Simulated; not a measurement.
# Structure of Ag₃AsS₃

Ag₃AsS₃, monoclinic, space group C2/c (No. 15), with a = 11.690 Å, b = 6.287 Å, c = 15.995 Å and β = 110.7°. This is the relaxed structure, by LDA.

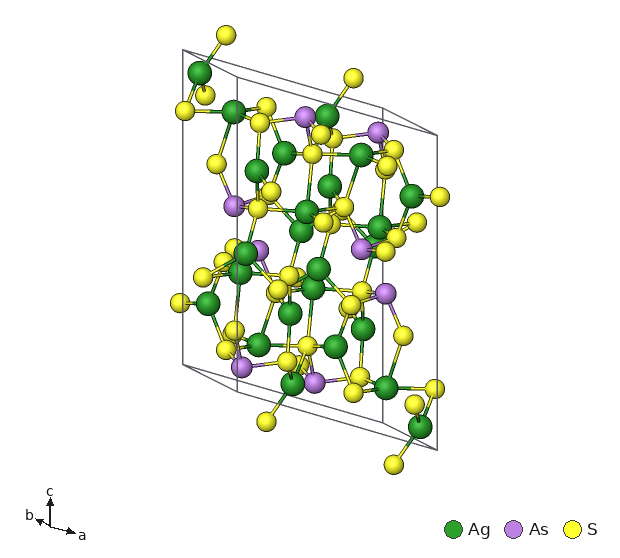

The frame is the conventional cell. Atoms beyond the cell are drawn where they complete the neighbours of those inside.

Of the 24 Ag atoms in the cell, 8 have three S neighbours, 2.40–2.51 Å away. 8 have four S neighbours, three at 2.42–2.47 Å and one at 2.88 Å. The other 8 have three S neighbours, two at 2.40–2.46 Å and one at 2.65 Å, in a flat triangle. Each As has three S neighbours, 2.27–2.31 Å away. Taken together, the bonds run through the whole crystal in three dimensions.

With 8 formula units in a cell of 1099.8 Å³ the density is 5.98 g/cm³. The structure is taken as given: this run doesn't tell whether it is the form that the compound takes at room conditions.

Measured cost: 5.5 min on 4 threads of Arm Neoverse V2, shared host (cell relaxation, LDA, Ag3AsS3, 28 atoms, k-mesh 5×5×2, cutoff 420 eV).
